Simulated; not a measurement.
# Light absorbed by a sheet of PtS₂

A sheet of PtS₂, a = 3.575 Å in the plane. Its cell was built from a single layer of PtSe₂, with all Se replaced by S. The program computed the response with PBE and spin–orbit coupling, for independent particles, on a mesh of 15 × 15 × 1 k-points, with Gaussian lines of 0.17 eV full width. The curve is for a free sheet in a vacuum, with light falling on it at a right angle.

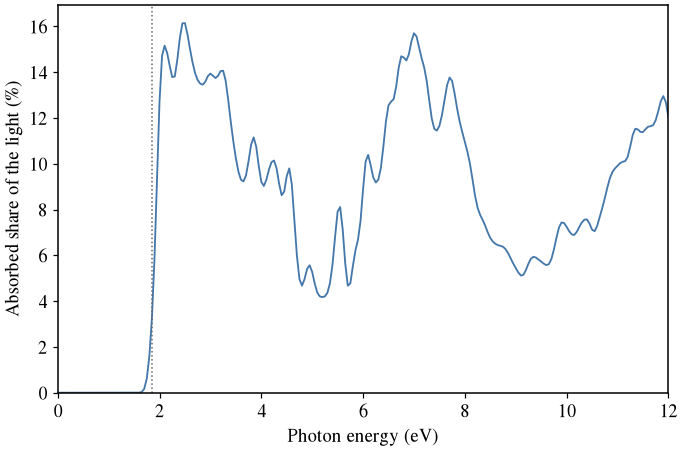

The dotted line marks the smallest vertical gap on the mesh, 1.84 eV. In the range drawn absorption is strongest at 2.5 eV, where the sheet takes up 16.1 % of the light.

The attraction between electron and hole, which binds excitons especially strongly in sheets, is left out. Local fields are left out too. PBE as a rule gives too small a gap, which the missing attraction, strong in sheets, offsets in part.

Cost of the run (SCF and optical response, PBE, spin-orbit, PtS2, 3 atoms, k-mesh 9×9×1, cutoff 420 eV, dense mesh 15×15×1): 1.9 min of wall time on 4 threads of Intel Xeon Platinum 8559C (Emerald Rapids), shared host.
